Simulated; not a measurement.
# Single-point calculation of CH6FGeIn

The run: single-point calculation of CH6FGeIn, SMILES [CH3][GeH]([F])[InH2]. Method and program: RKS BLYP-d3bj/def2-SVPD.

The geometry comes from this level: PBE0-D4/def2-TZVP.

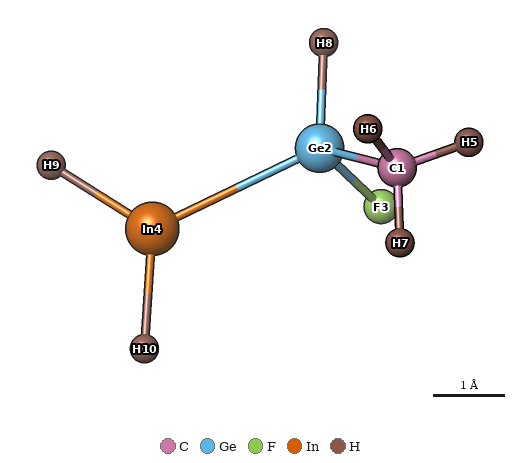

Figure 1. The structure (ball-and-stick view, seen at a tilt; atoms are numbered from 1 in the order of the input). Sticks mark near contacts. Bond lengths as drawn: C–Ge 1.95 Å, C–H 1.09 Å, F–Ge 1.77 Å, Ge–H 1.55 Å, Ge–In 2.63 Å and H–In 1.73 Å.

## The input
```yaml
crystal:
  periodic: [false, false, false]
  atoms:
    - {symbol: C, position_ang: [-0.806949, -0.589772, -1.423504]}
    - {symbol: Ge, position_ang: [-0.026621, -0.673188, 0.362571]}
    - {symbol: F, position_ang: [1.454016, -1.615881, 0.166029]}
    - {symbol: In, position_ang: [0.847504, 1.567347, 1.416018]}
    - {symbol: H, position_ang: [-0.942343, -1.602737, -1.805887]}
    - {symbol: H, position_ang: [-1.779510, -0.094077, -1.388925]}
    - {symbol: H, position_ang: [-0.152799, -0.037902, -2.098769]}
    - {symbol: H, position_ang: [-0.908645, -1.563192, 1.271579]}
    - {symbol: H, position_ang: [0.366972, 2.072691, 2.996066]}
    - {symbol: H, position_ang: [1.948395, 2.536713, 0.504831]}
basis:
  gaussian: {orbitals: def2-SVPD}
hamiltonian: {xc: {name: BLYP}, dispersion: d3bj}
scf: {lower_state_search: full}
```

Command:
```bash
dft run in.yaml --threads 4 --pin off --events-out ev --progress --plain --max-ram 10444MiB
```

## Output
```
Functional definition: BLYP
  name "BLYP"
  cite "Becke, Phys. Rev. A 38, 3098 (1988) doi:10.1103/PhysRevA.38.3098"
  cite "Lee, Yang & Parr, Phys. Rev. B 37, 785 (1988) doi:10.1103/PhysRevB.37.785"
  parameter beta = 0.0042
  parameter a = 0.04918
  parameter b = 0.132
  parameter c = 0.2533
  parameter d = 0.349
  exchange = b88_x(beta = beta)
  correlation = lyp_c(a = a, b = b, c = c, d = d)
1500 factors; their error is unknown
mean field evaluation 1: about -65522.8054 eV, gradient 7.2e1 eV
mean field evaluation 2: about -65439.2379 eV, gradient 1.9e2 eV
mean field evaluation 4: about -65533.4192 eV, gradient 1.1e1 eV
mean field evaluation 8: about -65533.7565 eV, gradient 1.1e-1 eV
mean field evaluation 16: about -65533.7105 eV, gradient 8.3e-5 eV
mean field -65533.71054556 eV, -2408.3194422051 hartree, gradient 8.9e-5 eV, S^2 0.000000; 0 other end points of the search recorded, 0 dependent functions left out
reference -65533.71098718 eV, -2408.3194584341 hartree; 37, 37 occupied and 124, 124 virtual orbitals, 1500 factors
Total energy: -65534.12648665 eV, -2408.3347277579 hartree
```

## Results in brief

| quantity | value |
| --- | --- |
| outcome | converged |
| total energy | −65534.1265 eV |
| mean-field energy | −65533.7110 eV |
| dispersion energy | −0.4155 eV |
| SCF solution under orbital rotations | stable |
| hardware | 4 threads of Arm Neoverse V1, 23 GiB of memory available, shared host |
| wall time | 2.2 s (CPU time 8.4 s) |
| peak memory | 0.24 GiB |
